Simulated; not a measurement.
MgCd₃Se₂: band-structure calculation

System: MgCd₃Se₂ (P4/mmm, 6 atoms in the cell).
Method: DFT PBE, scalar-relativistic, plane waves, PAW, no spin polarisation.

The structure was made by a generator, so it may or may not be a known phase.

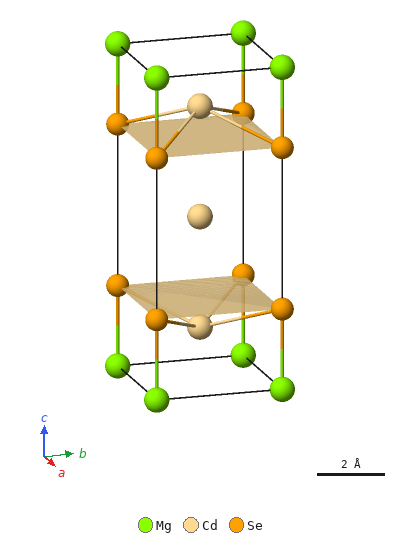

**Figure 1.** The input geometry (polyhedral view of the cell of the calculation, seen slightly off an axis; polyhedra are completed across the faces of the cell). An atom can appear more than once, as a periodic image.

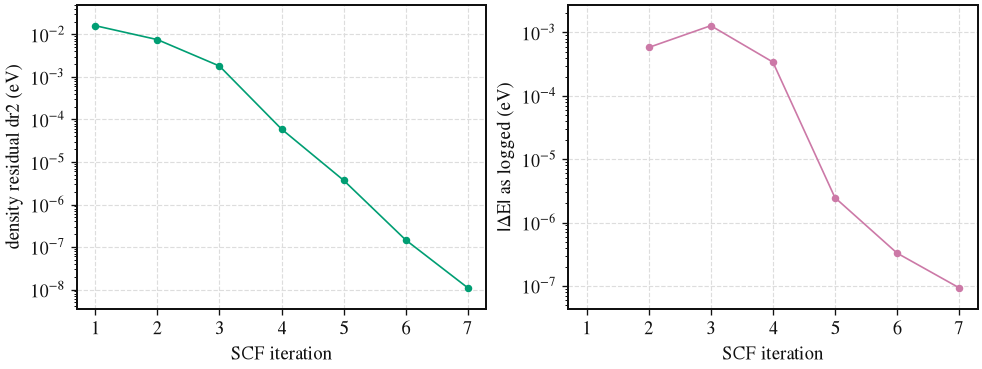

**Figure 2.** Convergence of the self-consistent field: density residual dr2 and size of the energy change against the SCF iteration. The residual falls at every step.

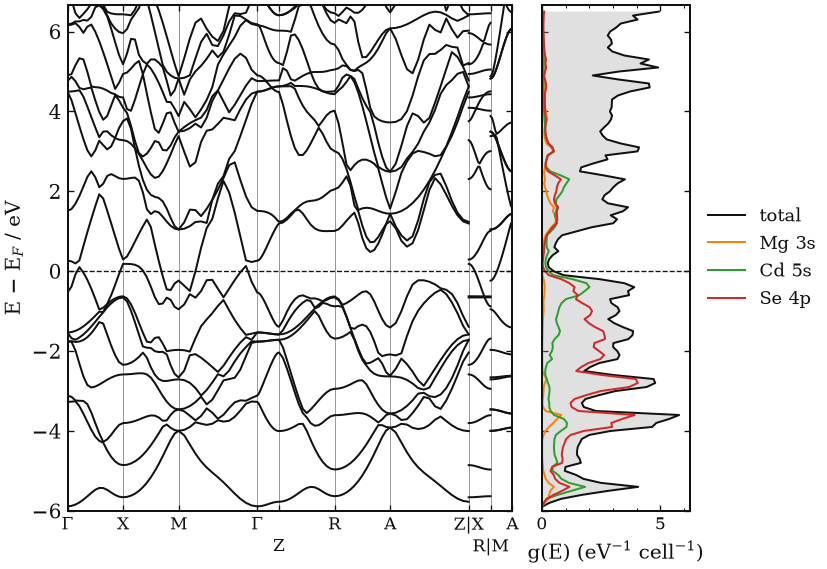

**Figure 3.** Band structure along Γ–X–M–Γ–Z–R–A–Z|X–R|M–A and density of states (projected on Löwdin-orthogonalised atomic shells), with energies from the Fermi level. Bands cross the Fermi level: a metal at this level of theory.

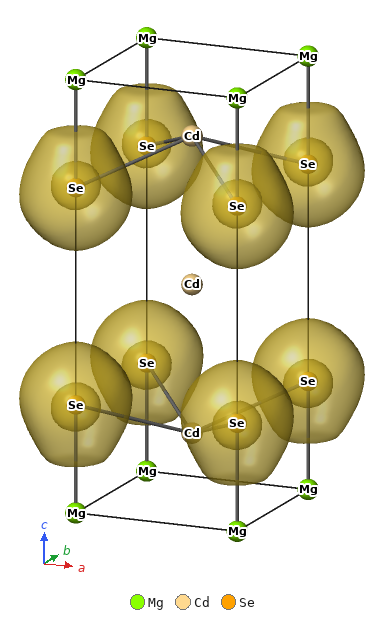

**Figure 4.** Isosurface of the electron localisation function at 0.65 (yellow), seen slightly off an axis. Only the valence region is drawn (cores and ρ < 0.01 e/Å³ removed). Sticks mark near contacts. The outline is the cell set on symmetry axes. Along the contacts the grid gives the following. Mg–Se (2.50 Å): the ELF is about 0.75 at the midpoint. Cd–Se (2.94 Å): the ELF peaks at about 0.80 in the valence shell of Se, 0.8 Å from its nucleus, and drops to about 0.15 between the two atoms (a polar contact without a shared pair, in a metal). The fields are those of the smooth PAW valence density.

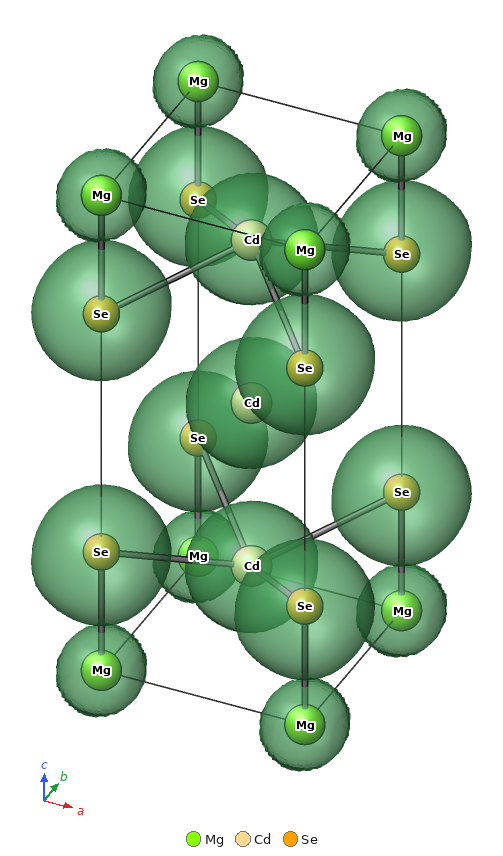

**Figure 5.** Isosurface of the valence charge density (pseudo) at 0.3 e/Å³ (green), seen at an oblique angle. Sticks mark near contacts. The outline is the cell set on symmetry axes. At this value the density breaks into separate islands; it holds about 85 % of the electrons treated as valence (semicore included). It is pinched off along the Mg–Se (2.50 Å) and Cd–Se (2.94 Å) contacts. On the grid the lowest density along these lines, outside the cores, is 0.26 e/Å³ (Mg–Se, 2.50 Å) and 0.22 e/Å³ (Cd–Se, 2.94 Å).

The input and output of the run follow.

Input
```yaml
crystal:
  lattice:
    - [3.9457161708, 0.0, 0.0]
    - [0.0, 3.9457161708, 0.0]
    - [0.0, 0.0, 10.0414061209]
  atoms:
    - { symbol: Mg, position: [0.0, 0.0, 0.0] }
    - { symbol: Cd, position: [0.5, 0.5, 0.1571237624] }
    - { symbol: Cd, position: [0.5, 0.5, 0.5] }
    - { symbol: Cd, position: [0.5, 0.5, 0.8428762376] }
    - { symbol: Se, position: [0.0, 0.0, 0.2493371447] }
    - { symbol: Se, position: [0.0, 0.0, 0.7506628553] }
basis:
  ecutwfc: 420
kpoints:
  mp_grid: { grid: [10, 10, 4] }
  band_path:
    path:
      - [[0.0, 0.0, 0.0], [0.0, 0.5, 0.0], [0.5, 0.5, 0.0], [0.0, 0.0, 0.0], [0.0, 0.0, 0.5], [0.0, 0.5, 0.5], [0.5, 0.5, 0.5], [0.0, 0.0, 0.5]]
      - [[0.0, 0.5, 0.0], [0.0, 0.5, 0.5]]
      - [[0.5, 0.5, 0.0], [0.5, 0.5, 0.5]]
    npoints: 14
hamiltonian:
  xc: pbe
scf:
  occupations: { method: gaussian, width: 0.1 }
  n_extra_bands: 15
output:
  forces: true
  stress: true
  eigenvalues: true
  populations: true
  dos: { projected: true, de: 0.02, nscf_kmesh: { grid: [12, 12, 5] } }
  bader: true
  write_density: true
  write_potential: true
  elf: true
  volumetric_format: npy
```

Command:
```bash
dft run input.yaml --threads 1 --pin off --max-ram 2560MiB --backend cpu --events-out ev --progress --plain --runs-dir out
```

What the program printed
```
scf.n_extra_bands = 15 over 51 filled bands (N_el = 102.0): the run solves 66 bands
Engine: dft, x86_64-unknown-linux-gnu
Pseudopotentials: kind: paw
Pseudopotential: Mg, paw, valence charge 10, recommended cutoff 420 eV (normal), Mg.paw
Pseudopotential: Cd, paw, valence charge 20, recommended cutoff 420 eV (normal), Cd.paw
Pseudopotential: Se, paw, valence charge 16, recommended cutoff 420 eV (normal), Se.paw
Functional definition: PBE
  parameter kappa = 0.804
  parameter beta = 0.06672455060314922
  exchange = pbe_x(kappa = kappa, mu = beta*pi^2/3)
  correlation = pbe_c(beta = beta)
Crystal: 6 atoms, lattice volume = 156.331 Å³
Basis set: ecut = 420 eV, 3057 PW (Γ), exchange–correlation on 54×54×144 points (8 copies of the dense FFT grid, shifted against one another)
Bands: 66, of which v1, the nominal top of the filled ones, is band 51 counted from 1 (50 counted from 0)
Symmetry: 16 space group operations
Space group: P4/mmm (ITA 123), of the structure as read, at distance tolerance 5.4e-5 Å
k-points: 63 of 400
Non-local potential: Mg, projectors of the file, l = 0: 3, l = 1: 2, l = 2: 1
Non-local potential: Cd, projectors of the file, l = 0: 3, l = 1: 2, l = 2: 2, l = 3: 1
Non-local potential: Se, projectors of the file, l = 0: 2, l = 1: 2, l = 2: 3, l = 3: 1
PAW form: soft (Blöchl's): semilocal exchange-correlation on the pseudo side does not see the compensation charge
PAW one-centre angular grid: Mg, 110 points (default); XC on 64 Gauss nodes
PAW one-centre angular grid: Cd, 590 points (default); XC on 64 Gauss nodes
PAW one-centre angular grid: Se, 590 points (default); XC on 64 Gauss nodes
Initial density: superposition of atomic densities (neutral atoms: chi_scale 0, normalization atom), corrected by the library's trained network
Initial wavefunctions: pseudopotential atomic-orbital guess
Functional: x = pbe(κ = 0.804, μ = 0.2195149727645171), c = pbe(β = 0.06672455060314922)
SCF iter   1: F=—  HF=-37626.867992 eV  |F-HF|=—  |Δ(HF+E_count)|=         —  Δρ=1.71e-3  dr2=1.61e-2  ethr=1.77e-3  ⟨swp⟩=5.9  Hψ=14900  notcnv=0  defer=167
preconditioner: auto → LDOS  [metal: Δε(μ)=0.028 eV  Ē_g=12.329 eV  σ=0.100 eV  W_gap=0.16  n_scr=48 (ndim 8)  ℏωp=21.0 eV  f_vac=0.054  D(μ)=0.62/eV (n_scr^D=2)  β→1.0]
SCF iter   2: F=—  HF=-37626.867412 eV  |F-HF|=—  |Δ(HF+E_count)|=   5.80e-4  Δρ=1.22e-3  dr2=7.57e-3  ethr=1.58e-5  ⟨swp⟩=2.0  Hψ=5960  notcnv=0  defer=246
SCF iter   3: F=—  HF=-37626.866136 eV  |F-HF|=—  |Δ(HF+E_count)|=   1.28e-3  Δρ=6.07e-4  dr2=1.81e-3  ethr=7.43e-6  ⟨swp⟩=2.0  Hψ=5070  notcnv=0  defer=246
SCF iter   4: F=—  HF=-37626.865796 eV  |F-HF|=—  |Δ(HF+E_count)|=   3.41e-4  Δρ=1.65e-4  dr2=5.96e-5  ethr=1.77e-6  ⟨swp⟩=2.2  Hψ=5016  notcnv=0  defer=246
SCF iter   5: F=—  HF=-37626.865798 eV  |F-HF|=—  |Δ(HF+E_count)|=   2.47e-6  Δρ=3.59e-5  dr2=3.72e-6  ethr=5.84e-8  ⟨swp⟩=2.0  Hψ=6253  notcnv=0  defer=245
SCF iter   6: F=—  HF=-37626.865798 eV  |F-HF|=—  |Δ(HF+E_count)|=   3.29e-7  Δρ=1.13e-5  dr2=1.47e-7  ethr=3.64e-9  ⟨swp⟩=2.0  Hψ=4467  notcnv=0  defer=244
SCF iter   7: F=-37626.865799 eV  HF=-37626.865799 eV  |F-HF|=1.45e-8  |Δ(HF+E_count)|=   9.32e-8  Δρ=3.32e-6  dr2=1.10e-8  ethr=9.80e-11  ⟨swp⟩=13.6  Hψ=28838  notcnv=0
SCF 1 converged in 7 iterations: F = -37626.865799 eV  dr2 = 1.10e-8
  greatest PAW one-centre occupation: 1.000 electrons in one spin orbital (limit 2), on the Cd atom at site 2 (counted from 0), in its partial waves of l = 0
NSCF: frozen V_eff on 129 k-points
NSCF: frozen V_eff on 84 k-points
SCF converged after 7 iterations
Free energy (F): -37626.865799 eV
Harris-Foulkes:  -37626.865799 eV  (|F-HF|=1.45e-8)
Internal energy: -37626.862446 eV  (E = F + TS)
E sigma→0 (E₀):  -37626.864122 eV
Entropy (-TS):   -0.003352 eV (-0.559 meV/atom)
Fermi energy:    8.661162 eV
--- Per-component energies (eV) ---
  E_band       = -2565.458816
  E_kinetic    = 1826.208336
  E_local      = -17576.454336  (includes V_loc(G=0)·N_el)
  E_nonlocal   = -997.605652
  E_hartree    = 8145.138350
  E_xc         = -766.460573
  E_vxc        = -896.919856  (∫ρ·V_xc dr)
  E_paw        = -16364.369798  (= ΣΔE_a)
  E_vpaw       = -1210.966379  (= ΣTr[D̂ρ^β])
  E_aug_tail   = -0.001145  (compensation charges beyond the density's cutoff)
  E_ewald      = -11893.317630
  E_smearing   = -0.003352  (= −TS)
  E_closure    = -0.000000  (closes the sum)
  Σ components = -37626.865799   (vs F -37626.865799, Δ=0.00e0)
--- Forces (eV/Å), atoms counted from 1 ---
  atom   1  Mg     0.00000000     0.00000000     0.00000000
  atom   2  Cd     0.00000000     0.00000000    -0.00058514
  atom   3  Cd     0.00000000    -0.00000000     0.00000000
  atom   4  Cd     0.00000000     0.00000000     0.00058514
  atom   5  Se     0.00000000     0.00000000     0.00183675
  atom   6  Se     0.00000000     0.00000000    -0.00183675
  max |Σ_I F_I| component: 1.34e-29 eV/Å
--- Stress (GPa, compression-positive) ---
        0.018041       0.000000       0.000000
        0.000000       0.018041       0.000000
        0.000000       0.000000      -0.002214
  P = ⅓ Tr σ = 0.0113 GPa (0.113 kbar)
--- Band table (eV; the first three rows and the last of 63) ---
  k-point 0: bands = ["-93.9419", "-93.9415", "-92.9210", "-67.5952", "-55.0129", "-55.0047", "-54.9954", "-54.9954", "-54.9947", "-54.9947", "-53.9878", "-53.9761", "-53.9761", "-38.6634", "-38.6634", "-38.6624", "-38.6624", "-38.6568", "-38.6564", "-38.6544", "-38.6544", "-38.6544", "-38.6544", "-34.3808", "-34.3808", "-34.2892", "-4.3953", "-4.2856", "-0.0842", "0.0063", "0.0558", "0.0729", "0.0729", "0.1609", "0.1888", "0.2563", "0.2563", "0.3270", "1.1089", "1.1438", "1.2398", "1.2398", "1.2893", "2.7741", "5.3901", "5.5458", "6.8986", "6.8986", "7.1268", "7.1268", "8.1282", "8.9245", "10.1704", "13.1565", "13.1565", "13.4215", "13.5647", "14.8169", "14.8426", "15.6532", "15.6532", "15.8736", "15.8815", "16.4685", "16.4685", "18.3620"]
  k-point 1: bands = ["-93.9419", "-93.9415", "-92.9210", "-67.5952", "-55.0129", "-55.0047", "-54.9954", "-54.9954", "-54.9947", "-54.9947", "-53.9878", "-53.9761", "-53.9761", "-38.6634", "-38.6634", "-38.6624", "-38.6624", "-38.6568", "-38.6564", "-38.6544", "-38.6544", "-38.6544", "-38.6544", "-34.3808", "-34.3808", "-34.2892", "-4.3872", "-4.2943", "-0.0709", "0.0064", "0.0557", "0.0713", "0.0713", "0.1609", "0.1888", "0.2584", "0.2584", "0.3056", "1.1089", "1.1477", "1.2391", "1.2391", "1.2893", "2.8284", "4.8957", "6.1506", "6.9181", "6.9181", "7.1052", "7.1052", "7.7112", "9.3475", "10.1253", "13.2177", "13.2177", "13.3603", "13.4291", "14.2217", "14.7452", "15.3126", "15.3126", "16.0362", "16.7812", "16.8368", "16.8368", "18.9113"]
  k-point 2: bands = ["-93.9419", "-93.9415", "-92.9210", "-67.5952", "-55.0129", "-55.0047", "-54.9954", "-54.9954", "-54.9948", "-54.9948", "-53.9878", "-53.9761", "-53.9761", "-38.6634", "-38.6634", "-38.6624", "-38.6624", "-38.6568", "-38.6564", "-38.6544", "-38.6544", "-38.6544", "-38.6544", "-34.3808", "-34.3808", "-34.2892", "-4.3773", "-4.3048", "-0.0561", "0.0065", "0.0556", "0.0697", "0.0697", "0.1609", "0.1887", "0.2606", "0.2606", "0.2829", "1.1089", "1.1515", "1.2384", "1.2384", "1.2893", "2.8886", "4.6575", "6.6261", "6.9435", "6.9435", "7.0776", "7.0776", "7.2696", "9.8554", "9.8964", "13.1499", "13.2869", "13.2869", "13.4369", "13.8731", "14.6838", "15.0691", "15.0691", "16.1968", "17.1116", "17.1116", "17.5900", "18.5122"]
  k-point 62: bands = ["-93.9419", "-93.9415", "-92.9210", "-67.5951", "-55.0129", "-55.0046", "-54.9959", "-54.9959", "-54.9953", "-54.9953", "-53.9877", "-53.9766", "-53.9766", "-38.6636", "-38.6636", "-38.6619", "-38.6619", "-38.6567", "-38.6563", "-38.6544", "-38.6544", "-38.6544", "-38.6544", "-34.3819", "-34.3819", "-34.2890", "-3.8242", "-3.7708", "-0.0511", "-0.0511", "-0.0100", "0.1760", "0.1760", "0.3209", "0.3394", "0.3804", "0.4155", "0.4426", "1.1709", "1.1715", "1.1715", "1.2337", "1.3502", "4.7450", "4.7450", "5.0969", "5.0969", "6.0275", "6.0445", "6.5769", "7.2508", "9.9112", "10.0996", "10.0996", "10.2280", "11.1513", "11.1513", "12.3852", "14.7399", "14.7399", "15.1401", "16.6466", "16.8340", "17.1432", "17.1432", "19.8948"]
--- Löwdin populations: 6 sites ---
  site symbol       q [e]
     0     Mg      8.8618
     1     Cd     19.1562
     2     Cd     19.7635
     3     Cd     19.1562
     4     Se     17.0256
     5     Se     17.0256
  spilling = 0.009913 (of n_electrons = 102.000000)
--- Bader charges: 6 sites ---
  site symbol  charge [e]  shift [e]
     0     Mg      1.5171     0.0008
     1     Cd      0.1498     0.0000
     2     Cd      0.1664     0.0000
     3     Cd      0.1498     0.0000
     4     Se     -0.9916     0.0004
     5     Se     -0.9916     0.0004
  estimated error of the sums over rays = 3.0e-4 e
```

File bader_charges.tsv
```
# site	symbol	x_ang	y_ang	z_ang	partial_charge_e	electrons	volume_ang3	relative_density_drop	shared_charge_e	partial_wave_shift_e
# quadrature_error_electrons = 3.0e-4
0	Mg	0.0000	0.0000	0.0000	1.51714	10.48286	7.63	-	1.51714	0.00082
1	Cd	1.9729	1.9729	1.5777	0.14983	47.85017	24.50	-	0.14983	0.00000
2	Cd	1.9729	1.9729	5.0207	0.16638	47.83362	35.21	-	0.16638	0.00000
3	Cd	1.9729	1.9729	8.4637	0.14981	47.85019	24.50	-	0.14981	0.00000
4	Se	0.0000	0.0000	2.5037	-0.99159	34.99159	32.25	-	-0.99159	0.00041
5	Se	0.0000	0.0000	7.5377	-0.99157	34.99157	32.25	-	-0.99157	0.00041
```

File populations.tsv
```
# site	symbol	l	j	q
# orbitals = lowdin
# n_electrons = 102.000000
# spilling = 0.009913
0	Mg	0_2S	-	1.998567
0	Mg	0_3S	-	0.863275
0	Mg	1_2P	-	5.999968
1	Cd	0_4S	-	1.998006
1	Cd	0_5S	-	1.176370
1	Cd	1_4P	-	5.999262
1	Cd	2_4D	-	9.982526
2	Cd	0_4S	-	1.999885
2	Cd	0_5S	-	1.767667
2	Cd	1_4P	-	5.999892
2	Cd	2_4D	-	9.996055
3	Cd	0_4S	-	1.998006
3	Cd	0_5S	-	1.176370
3	Cd	1_4P	-	5.999262
3	Cd	2_4D	-	9.982526
4	Se	0_4S	-	1.962032
4	Se	1_4P	-	5.063654
4	Se	2_3D	-	9.999939
5	Se	0_4S	-	1.962032
5	Se	1_4P	-	5.063654
5	Se	2_3D	-	9.999939
```

Key numbers

| quantity | value |
| --- | --- |
| outcome | converged |
| space group (tolerance 0.01 Å) | P4/mmm (123) |
| electrons treated | 102 |
| free energy | −37626.8658 eV |
| Fermi energy | 8.661 eV |
| gap on the k-point mesh | none (metallic) |
| pressure | 0.01 GPa |
| largest force (length of the vector) | 0.002 eV/Å |
| hardware | 1 thread of Intel Xeon @ 2.50GHz (Skylake/Cascade Lake), 189 GiB of memory available, shared host |
| wall time | 4.1 min |
| peak memory | 1 GiB |
